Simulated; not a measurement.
# BH₅SSeSi: single points with varied inputs

How do the results and run time of BH₅SSeSi respond when the settings are drawn wide?

Program: an electronic-structure code, Gaussian basis. Level of theory: the settings change from run to run. These are calculated values, not measurements.

### Step 1. The geometry

The geometry comes from an earlier relaxation with PBE0-D4 in a triple-zeta def2 set; it is a stationary point, not always the lowest conformer.

SMILES `SB[SiH2][SeH]`, 9 atoms, charge 0, spin multiplicity 1.

Atoms are counted from 1 here; the program's logs count them from 0.

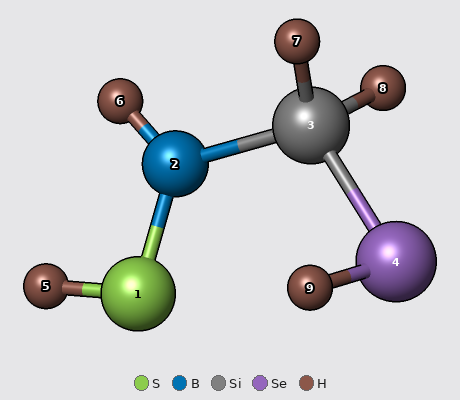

The geometry (sulfur green, boron blue, silicon grey, selenium purple, hydrogen brown); atoms are numbered from 1 in the order of the file.

Coordinates:

```tsv
atom	x (Å)	y (Å)	z (Å)
S1	-1.86390	0.85216	-0.11842
B2	-0.13290	1.01935	-0.39026
Si3	1.03083	-0.59604	-0.12865
Se4	-0.12130	-2.44516	0.57539
H5	-2.25375	2.11538	-0.37643
H6	0.32022	2.07356	-0.71845
H7	2.14646	-0.28056	0.80675
H8	1.62793	-1.02490	-1.42305
H9	-0.66519	-1.76019	1.75602
```

### Step 2. PBE-QIDH/cc-pVTZ

Input file in.yaml:

```yaml
crystal:
  periodic: [false, false, false]
  atoms:
    - {symbol: S, position_ang: [-1.863904, 0.852158, -0.118421]}
    - {symbol: B, position_ang: [-0.132899, 1.019351, -0.390259]}
    - {symbol: Si, position_ang: [1.030825, -0.596043, -0.128647]}
    - {symbol: Se, position_ang: [-0.121295, -2.445155, 0.575393]}
    - {symbol: H, position_ang: [-2.253750, 2.115379, -0.376428]}
    - {symbol: H, position_ang: [0.320223, 2.073561, -0.718448]}
    - {symbol: H, position_ang: [2.146456, -0.280559, 0.806746]}
    - {symbol: H, position_ang: [1.627934, -1.024901, -1.423054]}
    - {symbol: H, position_ang: [-0.665191, -1.760190, 1.756016]}
basis:
  gaussian: {orbitals: cc-pVTZ}
hamiltonian: {xc: {name: PBE-QIDH}}
output: {forces: true}
```

Launch:

```sh
$ dft run in.yaml --threads 4 --pin off --events-out ev --progress --plain --max-ram 10444MiB
```

What it wrote:

```text
Functional definition: PBE-QIDH
  name "PBE-QIDH"
  cite "Brémond, Sancho-García, Pérez-Jiménez & Adamo, J. Chem. Phys. 141, 031101 (2014) doi:10.1063/1.4890314"
  cite "Perdew, Burke & Ernzerhof, Phys. Rev. Lett. 77, 3865 (1996) doi:10.1103/PhysRevLett.77.3865"
  parameter a = 3^(-1/3)
  parameter c = 1/3
  exchange = (1 - a)*pbe_x + a*exact_x
  correlation = (1 - c)*pbe_c + c*(mp2_os + mp2_ss)
1236 factors; integrals over basis functions are off by at most 9.2e-4 eV
mean field evaluation 1: about -84786.3079 eV, gradient 1.5e1 eV
mean field evaluation 2: about -84786.4833 eV, gradient 1.5e1 eV
mean field evaluation 4: about -84787.4520 eV, gradient 2.4e0 eV
mean field evaluation 8: about -84787.4724 eV, gradient 1.7e-1 eV
mean field evaluation 16: about -84787.4725 eV, gradient 6.9e-5 eV
mean field -84787.47252922 eV, -3115.8821444359 hartree, gradient 1.8e-6 eV, S^2 0.000000; 0 other end points of the search recorded, 0 dependent functions left out
20 core orbitals not correlated: weight in the atoms' cores, before any rotation towards them, 1.000 or more for the frozen orbitals, at most 0.000 for the correlated occupied ones
reference -84787.47254246 eV, -3115.8821449225 hartree; 17, 17 occupied and 174, 174 virtual orbitals, 1236 factors
second order -19.42349253 eV of doubles, -0.00000000 eV of singles
the calculation of the forces begins
Total energy: -84793.94703997 eV, -3116.1200783173 hartree
Atom 0 at    -1.863904     0.852158    -0.118421 Å, force    -0.104901     0.180637    -0.027578 eV/Å
Atom 1 at    -0.132899     1.019351    -0.390259 Å, force     0.060066     0.147950    -0.040652 eV/Å
Atom 2 at     1.030825    -0.596043    -0.128647 Å, force     0.120214    -0.120222    -0.009081 eV/Å
Atom 3 at    -0.121295    -2.445155     0.575393 Å, force    -0.045337     0.212587     0.191006 eV/Å
Atom 4 at    -2.253750     2.115379    -0.376428 Å, force     0.065718    -0.178360     0.033951 eV/Å
Atom 5 at     0.320223     2.073561    -0.718448 Å, force    -0.062358    -0.118859     0.037731 eV/Å
Atom 6 at     2.146456    -0.280559     0.806746 Å, force    -0.088123    -0.031892    -0.057642 eV/Å
Atom 7 at     1.627934    -1.024901    -1.423054 Å, force    -0.043253     0.029159     0.091103 eV/Å
Atom 8 at    -0.665191    -1.760190     1.756016 Å, force     0.097974    -0.121000    -0.218838 eV/Å
Dipole moment:    -0.109884     0.463037    -0.007287 e Å
```

It took 9.5 s on 4 threads of Intel Xeon Platinum 8375C at 2.90GHz, shared host; peak memory 0.71 GiB.

Largest force 0.289 eV/Å, dipole 2.29 D.

### Step 3. LC-wPBE/6-31G

Options: high accuracy.

Changes to in.yaml since step 2:

```diff
@@ -13,4 +13,5 @@
 basis:
-  gaussian: {orbitals: cc-pVTZ}
-hamiltonian: {xc: {name: PBE-QIDH}}
+  gaussian: {orbitals: 6-31G}
+hamiltonian: {xc: {name: LC-wPBE}}
+accuracy: high
 output: {forces: true}
```

Launched as before.

What it wrote:

```text
Functional definition: LC-wPBE
  name "LC-wPBE"
  cite "Vydrov & Scuseria, J. Chem. Phys. 125, 234109 (2006) doi:10.1063/1.2409292"
  cite "Heyd & Scuseria, J. Chem. Phys. 120, 7274 (2004) doi:10.1063/1.1668634"
  cite "Ernzerhof & Perdew, J. Chem. Phys. 109, 3313 (1998) doi:10.1063/1.476928"
  cite "Perdew, Burke & Ernzerhof, Phys. Rev. Lett. 77, 3865 (1996) doi:10.1103/PhysRevLett.77.3865"
  parent pbe
  parameter omega = 0.4/bohr
  exchange = pbe_x_sr(omega) + exact_x_lr(omega)
  correlation = pbe_c
1607 factors; integrals over basis functions are off by at most 5.9e-9 eV
532 factors; integrals over basis functions are off by at most 2.2e-9 eV
mean field evaluation 1: about -84791.6079 eV, gradient 1.5e1 eV
mean field evaluation 2: about -84792.5422 eV, gradient 5.4e0 eV
mean field evaluation 4: about -84792.6512 eV, gradient 6.7e-1 eV
mean field evaluation 8: about -84792.6409 eV, gradient 1.4e-2 eV
mean field evaluation 16: about -84792.6409 eV, gradient 3.4e-6 eV
mean field -84792.64086880 eV, -3116.0720774120 hartree, gradient 9.0e-8 eV, S^2 0.000000; 0 other end points of the search recorded, 0 dependent functions left out
the calculation of the forces begins
reference -84792.64086880 eV, -3116.0720774120 hartree; 37, 37 occupied and 37, 37 virtual orbitals, 1607 factors
Total energy: -84792.64086880 eV, -3116.0720774120 hartree
Atom 0 at    -1.863904     0.852158    -0.118421 Å, force    -0.614618    -0.208479     0.140912 eV/Å
Atom 1 at    -0.132899     1.019351    -0.390259 Å, force     0.810225    -0.090710    -0.092421 eV/Å
Atom 2 at     1.030825    -0.596043    -0.128647 Å, force     0.296072     0.481512    -0.335306 eV/Å
Atom 3 at    -0.121295    -2.445155     0.575393 Å, force    -0.250219    -0.435023     0.214865 eV/Å
Atom 4 at    -2.253750     2.115379    -0.376428 Å, force    -0.296478     0.383724    -0.055104 eV/Å
Atom 5 at     0.320223     2.073561    -0.718448 Å, force    -0.010410    -0.086973     0.019370 eV/Å
Atom 6 at     2.146456    -0.280559     0.806746 Å, force     0.107010     0.022926     0.124457 eV/Å
Atom 7 at     1.627934    -1.024901    -1.423054 Å, force     0.076355     0.016230    -0.140615 eV/Å
Atom 8 at    -0.665191    -1.760190     1.756016 Å, force    -0.117939    -0.083208     0.123842 eV/Å
Dipole moment:     0.006434     0.723395    -0.027480 e Å
```

Run time: 3.4 s. Hardware: 4 threads of Intel Xeon Platinum 8375C at 2.90GHz, shared host; peak memory 0.26 GiB.

Largest force 0.821 eV/Å, dipole 3.48 D.

### Step 4. SPW92/cc-pVDZ

Changes to in.yaml since step 3:

```diff
@@ -13,5 +13,4 @@
 basis:
-  gaussian: {orbitals: 6-31G}
-hamiltonian: {xc: {name: LC-wPBE}}
-accuracy: high
+  gaussian: {orbitals: cc-pVDZ}
+hamiltonian: {xc: {name: SPW92}}
 output: {forces: true}
```

Launched as before.

What it wrote:

```text
Functional definition: SPW92
  name "SPW92"
  cite "Dirac, Proc. Camb. Phil. Soc. 26, 376 (1930) doi:10.1017/S0305004100016108"
  cite "Slater, Phys. Rev. 81, 385 (1951) doi:10.1103/PhysRev.81.385"
  cite "Perdew & Wang, Phys. Rev. B 45, 13244 (1992) doi:10.1103/PhysRevB.45.13244"
  exchange = slater_x
  correlation = pw_c
1317 factors; their error is unknown
mean field evaluation 1: about -84646.2483 eV, gradient 3.0e1 eV
mean field evaluation 2: about -84641.9991 eV, gradient 4.4e1 eV
mean field evaluation 4: about -84649.5409 eV, gradient 2.8e0 eV
mean field evaluation 8: about -84649.5629 eV, gradient 4.0e-2 eV
mean field evaluation 16: about -84649.5222 eV, gradient 4.3e-5 eV
mean field -84649.52217282 eV, -3110.8125623444 hartree, gradient 4.3e-5 eV, S^2 0.000000; 0 other end points of the search recorded, 0 dependent functions left out
the calculation of the forces begins
reference -84649.52220738 eV, -3110.8125636144 hartree; 37, 37 occupied and 65, 65 virtual orbitals, 1317 factors
Total energy: -84649.52220738 eV, -3110.8125636144 hartree
Atom 0 at    -1.863904     0.852158    -0.118421 Å, force     0.056505    -0.823189     0.194957 eV/Å
Atom 1 at    -0.132899     1.019351    -0.390259 Å, force     0.001676    -0.457071     0.101158 eV/Å
Atom 2 at     1.030825    -0.596043    -0.128647 Å, force    -0.560643     0.243132     0.099879 eV/Å
Atom 3 at    -0.121295    -2.445155     0.575393 Å, force     0.056161    -0.301451    -0.307960 eV/Å
Atom 4 at    -2.253750     2.115379    -0.376428 Å, force    -0.181742     0.696506    -0.142608 eV/Å
Atom 5 at     0.320223     2.073561    -0.718448 Å, force     0.224558     0.480450    -0.148653 eV/Å
Atom 6 at     2.146456    -0.280559     0.806746 Å, force     0.357714     0.087517     0.265166 eV/Å
Atom 7 at     1.627934    -1.024901    -1.423054 Å, force     0.175936    -0.143305    -0.363626 eV/Å
Atom 8 at    -0.665191    -1.760190     1.756016 Å, force    -0.130165     0.217411     0.301686 eV/Å
Dipole moment:    -0.168806     0.453621     0.011861 e Å
```

Run time: 0.7 s. Hardware: 4 threads of Intel Xeon Platinum 8375C at 2.90GHz, shared host.

Largest force 0.848 eV/Å, dipole 2.33 D.

### Step 5. revPBE/ANO-RCC-VTZP

This run has a grid of angular degree 11.

Changes to in.yaml since step 4:

```diff
@@ -13,4 +13,4 @@
 basis:
-  gaussian: {orbitals: cc-pVDZ}
-hamiltonian: {xc: {name: SPW92}}
+  gaussian: {orbitals: ANO-RCC-VTZP, final_grid: {core_spheres: 5, valence_spheres: 4, degree: 11}}
+hamiltonian: {xc: {name: revPBE}}
 output: {forces: true}
```

The command is unchanged.

What it wrote:

```text
Functional definition: revPBE
  name "revPBE"
  cite "Zhang & Yang, Phys. Rev. Lett. 80, 890 (1998) doi:10.1103/PhysRevLett.80.890"
  cite "Perdew, Burke & Ernzerhof, Phys. Rev. Lett. 77, 3865 (1996) doi:10.1103/PhysRevLett.77.3865"
  parameter kappa = 1.245
  parameter beta = 0.06672455060314922
  exchange = pbe_x(kappa = kappa, mu = beta*pi^2/3)
  correlation = pbe_c(beta = beta)
1662 factors; their error is unknown
mean field evaluation 1: about -85628.7563 eV, gradient 3.3e1 eV
mean field evaluation 2: about -85623.1406 eV, gradient 5.0e1 eV
mean field evaluation 4: about -85632.5346 eV, gradient 3.0e0 eV
mean field evaluation 8: about -85632.5478 eV, gradient 8.6e-2 eV
mean field evaluation 16: about -85632.4769 eV, gradient 2.1e-4 eV
mean field -85632.47690390 eV, -3146.9354824409 hartree, gradient 1.8e-5 eV, S^2 0.000000; 0 other end points of the search recorded, 0 dependent functions left out
the calculation of the forces begins
reference -85632.47701492 eV, -3146.9354865206 hartree; 37, 37 occupied and 174, 174 virtual orbitals, 1662 factors
Total energy: -85632.47701492 eV, -3146.9354865206 hartree
Relativity: scalar
Atom 0 at    -1.863904     0.852158    -0.118421 Å, force    -0.316426    -0.193178     0.086817 eV/Å
Atom 1 at    -0.132899     1.019351    -0.390259 Å, force     0.257949    -0.029298    -0.041904 eV/Å
Atom 2 at     1.030825    -0.596043    -0.128647 Å, force    -0.099677     0.218486     0.037724 eV/Å
Atom 3 at    -0.121295    -2.445155     0.575393 Å, force    -0.062646    -0.569827    -0.045452 eV/Å
Atom 4 at    -2.253750     2.115379    -0.376428 Å, force    -0.135133     0.296499    -0.063396 eV/Å
Atom 5 at     0.320223     2.073561    -0.718448 Å, force     0.089279     0.161434    -0.049043 eV/Å
Atom 6 at     2.146456    -0.280559     0.806746 Å, force     0.199643     0.063099     0.115042 eV/Å
Atom 7 at     1.627934    -1.024901    -1.423054 Å, force     0.103838    -0.058673    -0.191788 eV/Å
Atom 8 at    -0.665191    -1.760190     1.756016 Å, force    -0.036827     0.111458     0.152000 eV/Å
Dipole moment:    -0.135460     0.382859    -0.015305 e Å
```

It took 3.3 s on 4 threads of Intel Xeon Platinum 8375C at 2.90GHz, shared host; peak memory 0.44 GiB.

Largest force 0.575 eV/Å, dipole 1.95 D.

### Step 6. PBE0-DH/def2-mTZVPP

Changes to in.yaml since step 5:

```diff
@@ -13,4 +13,4 @@
 basis:
-  gaussian: {orbitals: ANO-RCC-VTZP, final_grid: {core_spheres: 5, valence_spheres: 4, degree: 11}}
-hamiltonian: {xc: {name: revPBE}}
+  gaussian: {orbitals: def2-mTZVPP}
+hamiltonian: {xc: {name: PBE0-DH}}
 output: {forces: true}
```

The command is unchanged.

What it wrote:

```text
Functional definition: PBE0-DH
  name "PBE0-DH"
  cite "Brémond & Adamo, J. Chem. Phys. 135, 024106 (2011) doi:10.1063/1.3604569"
  cite "Perdew, Burke & Ernzerhof, Phys. Rev. Lett. 77, 3865 (1996) doi:10.1103/PhysRevLett.77.3865"
  parameter a = 1/2
  parameter c = 1/8
  exchange = (1 - a)*pbe_x + a*exact_x
  correlation = (1 - c)*pbe_c + c*(mp2_os + mp2_ss)
1241 factors; integrals over basis functions are off by at most 1.0e-3 eV
mean field evaluation 1: about -84798.6454 eV, gradient 1.7e1 eV
mean field evaluation 2: about -84798.7420 eV, gradient 1.7e1 eV
mean field evaluation 4: about -84799.7441 eV, gradient 2.3e0 eV
mean field evaluation 8: about -84799.7629 eV, gradient 2.3e-1 eV
mean field evaluation 16: about -84799.7630 eV, gradient 2.0e-4 eV
mean field -84799.76302621 eV, -3116.3338118695 hartree, gradient 3.4e-6 eV, S^2 0.000000; 0 other end points of the search recorded, 0 dependent functions left out
20 core orbitals not correlated: weight in the atoms' cores, before any rotation towards them, 1.000 or more for the frozen orbitals, at most 0.000 for the correlated occupied ones
reference -84799.76304778 eV, -3116.3338126621 hartree; 17, 17 occupied and 97, 97 virtual orbitals, 1241 factors
second order -19.17594280 eV of doubles, -0.00000000 eV of singles
the calculation of the forces begins
Total energy: -84802.16004063 eV, -3116.4219005246 hartree
Atom 0 at    -1.863904     0.852158    -0.118421 Å, force    -0.151549     0.095675    -0.006664 eV/Å
Atom 1 at    -0.132899     1.019351    -0.390259 Å, force     0.151493     0.088355    -0.042561 eV/Å
Atom 2 at     1.030825    -0.596043    -0.128647 Å, force     0.176150    -0.022477    -0.051467 eV/Å
Atom 3 at    -0.121295    -2.445155     0.575393 Å, force    -0.063882     0.124013     0.176157 eV/Å
Atom 4 at    -2.253750     2.115379    -0.376428 Å, force     0.023555    -0.078809     0.019783 eV/Å
Atom 5 at     0.320223     2.073561    -0.718448 Å, force    -0.051153    -0.099654     0.031709 eV/Å
Atom 6 at     2.146456    -0.280559     0.806746 Å, force    -0.106751    -0.036404    -0.073556 eV/Å
Atom 7 at     1.627934    -1.024901    -1.423054 Å, force    -0.053201     0.037419     0.114390 eV/Å
Atom 8 at    -0.665191    -1.760190     1.756016 Å, force     0.075338    -0.108118    -0.167791 eV/Å
Dipole moment:    -0.099770     0.479625    -0.000930 e Å
```

It took 4.6 s on 4 threads of Intel Xeon Platinum 8375C at 2.90GHz, shared host; peak memory 0.51 GiB.

Largest force 0.225 eV/Å, dipole 2.35 D.

### Step 7. revPBE0/6-31G

This run has multiplicity 3, restricted open-shell orbitals, coordinates scaled by 1.12, the search for lower states set to off.

Input file in.yaml:

```yaml
crystal:
  periodic: [false, false, false]
  atoms:
    - {symbol: S, position_ang: [-2.087573, 0.954417, -0.132631]}
    - {symbol: B, position_ang: [-0.148847, 1.141673, -0.437090]}
    - {symbol: Si, position_ang: [1.154524, -0.667568, -0.144084]}
    - {symbol: Se, position_ang: [-0.135851, -2.738574, 0.644440]}
    - {symbol: H, position_ang: [-2.524200, 2.369224, -0.421599]}
    - {symbol: H, position_ang: [0.358650, 2.322388, -0.804661]}
    - {symbol: H, position_ang: [2.404031, -0.314227, 0.903556]}
    - {symbol: H, position_ang: [1.823286, -1.147889, -1.593820]}
    - {symbol: H, position_ang: [-0.745014, -1.971412, 1.966737]}
basis:
  gaussian: {orbitals: 6-31G}
magnetization: {spin_polarized: false, initial_magnetization: 2}
hamiltonian: {xc: {name: revPBE0}}
scf: {lower_state_search: off}
output: {forces: true}
```

Launched as before.

What it wrote:

```text
Functional definition: revPBE0
  name "revPBE0"
  cite "Zhang & Yang, Phys. Rev. Lett. 80, 890 (1998) doi:10.1103/PhysRevLett.80.890"
  cite "Adamo & Barone, J. Chem. Phys. 110, 6158 (1999) doi:10.1063/1.478522"
  cite "Perdew, Burke & Ernzerhof, Phys. Rev. Lett. 77, 3865 (1996) doi:10.1103/PhysRevLett.77.3865"
  parameter a = 0.25
  parameter kappa = 1.245
  parameter beta = 0.06672455060314922
  exchange = (1 - a)*pbe_x(kappa = kappa, mu = beta*pi^2/3) + a*exact_x
  correlation = pbe_c(beta = beta)
these checks for a lower state are left out or cut short: stability, starts, cluster_reference, orbital_swaps, neighbouring_geometries, increment
819 factors; integrals over basis functions are off by at most 3.3e-4 eV
mean field evaluation 1: about -84792.7815 eV, gradient 2.2e1 eV
mean field evaluation 2: about -84792.7944 eV, gradient 2.2e1 eV
mean field evaluation 4: about -84794.7775 eV, gradient 1.2e1 eV
mean field evaluation 8: about -84795.4791 eV, gradient 1.8e0 eV
mean field evaluation 16: about -84795.5240 eV, gradient 3.3e-1 eV
mean field -84795.52631534 eV, -3116.1781156168 hartree, gradient 1.6e-6 eV, S^2 2.000000; 0 other end points of the search recorded, 0 dependent functions left out
the calculation of the forces begins
reference -84795.52635384 eV, -3116.1781170317 hartree; 38, 36 occupied and 36, 38 virtual orbitals, 819 factors
Total energy: -84795.52635384 eV, -3116.1781170317 hartree
Atom 0 at    -2.087573     0.954417    -0.132631 Å, force     1.197659     2.118163    -0.756558 eV/Å
Atom 1 at    -0.148847     1.141673    -0.437090 Å, force     0.332005     0.584099    -0.675543 eV/Å
Atom 2 at     1.154524    -0.667568    -0.144084 Å, force     1.501524     2.816379    -1.081956 eV/Å
Atom 3 at    -0.135851    -2.738574     0.644440 Å, force    -1.872365    -0.708240     2.266069 eV/Å
Atom 4 at    -2.524200     2.369224    -0.421599 Å, force     0.693164    -2.066614     0.426981 eV/Å
Atom 5 at     0.358650     2.322388    -0.804661 Å, force    -0.976845    -2.027526     1.061507 eV/Å
Atom 6 at     2.404031    -0.314227     0.903556 Å, force    -0.880954    -0.093488    -1.195599 eV/Å
Atom 7 at     1.823286    -1.147889    -1.593820 Å, force    -0.820255     0.406191     1.681198 eV/Å
Atom 8 at    -0.745014    -1.971412     1.966737 Å, force     0.826069    -1.028965    -1.726100 eV/Å
Dipole moment:    -0.091768    -0.220384     0.240434 e Å
Checks for a lower state left out: stability, starts, cluster_reference, orbital_swaps, neighbouring_geometries, increment
```

Wall time 2 s (4 threads of Intel Xeon Platinum 8375C at 2.90GHz, shared host).

Largest force 3.370 eV/Å, dipole 1.63 D.

### Step 8. wB97X-V/x2c-TZVPPall

Input file in.yaml:

```yaml
crystal:
  periodic: [false, false, false]
  atoms:
    - {symbol: S, position_ang: [-1.863904, 0.852158, -0.118421]}
    - {symbol: B, position_ang: [-0.132899, 1.019351, -0.390259]}
    - {symbol: Si, position_ang: [1.030825, -0.596043, -0.128647]}
    - {symbol: Se, position_ang: [-0.121295, -2.445155, 0.575393]}
    - {symbol: H, position_ang: [-2.253750, 2.115379, -0.376428]}
    - {symbol: H, position_ang: [0.320223, 2.073561, -0.718448]}
    - {symbol: H, position_ang: [2.146456, -0.280559, 0.806746]}
    - {symbol: H, position_ang: [1.627934, -1.024901, -1.423054]}
    - {symbol: H, position_ang: [-0.665191, -1.760190, 1.756016]}
basis:
  gaussian: {orbitals: x2c-TZVPPall}
hamiltonian: {xc: {name: wB97X-V}}
```

Launched as before.

What it wrote:

```text
Functional definition: wB97X-V
  name "wB97X-V"
  cite "Mardirossian & Head-Gordon, Phys. Chem. Chem. Phys. 16, 9904 (2014) doi:10.1039/C3CP54374A"
  cite "Becke, J. Chem. Phys. 107, 8554 (1997) doi:10.1063/1.475007"
  cite "Vydrov & Van Voorhis, J. Chem. Phys. 133, 244103 (2010) doi:10.1063/1.3521275"
  parameter omega = 0.3/bohr
  parameter cx = 0.167
  parameter cx1 = 0.603
  parameter cx2 = 1.194
  parameter css0 = 0.556
  parameter css1 = -0.257
  parameter cos0 = 1.219
  parameter cos1 = -1.850
  parameter b = 6.0
  parameter c = 0.01
  exchange = spin_sum(e_x_unif_sr(omega)*poly(b97_u_x, 1 - cx, cx1, cx2)) + cx*exact_x_sr(omega) + exact_x_lr(omega)
  correlation = spin_sum(e_c_pw_same_spin*poly(b97_u_same, css0, css1))
      + integral(e_c_pw_opposite_spin*poly(b97_u_opposite, cos0, cos1)) + vv10(b, c)
1482 factors; their error is unknown
308 factors; integrals over basis functions are off by at most 1.1e-5 eV
mean field evaluation 1: about -85630.0953 eV, gradient 1.6e1 eV
mean field evaluation 2: about -85630.8489 eV, gradient 6.9e0 eV
mean field evaluation 4: about -85630.9784 eV, gradient 6.3e-1 eV
mean field evaluation 8: about -85631.1877 eV, gradient 2.7e-1 eV
mean field evaluation 16: about -85631.1878 eV, gradient 3.2e-5 eV
mean field -85631.18783165 eV, -3146.8881099094 hartree, gradient 3.2e-5 eV, S^2 0.000000; 0 other end points of the search recorded, 0 dependent functions left out
reference -85631.18782949 eV, -3146.8881098301 hartree; 37, 37 occupied and 196, 196 virtual orbitals, 1482 factors
Total energy: -85631.18782949 eV, -3146.8881098301 hartree
Relativity: scalar
```

Wall time 6.5 s (4 threads of Intel Xeon Platinum 8375C at 2.90GHz, shared host); peak memory 0.69 GiB.

(Part 1 of 2 ends here.)
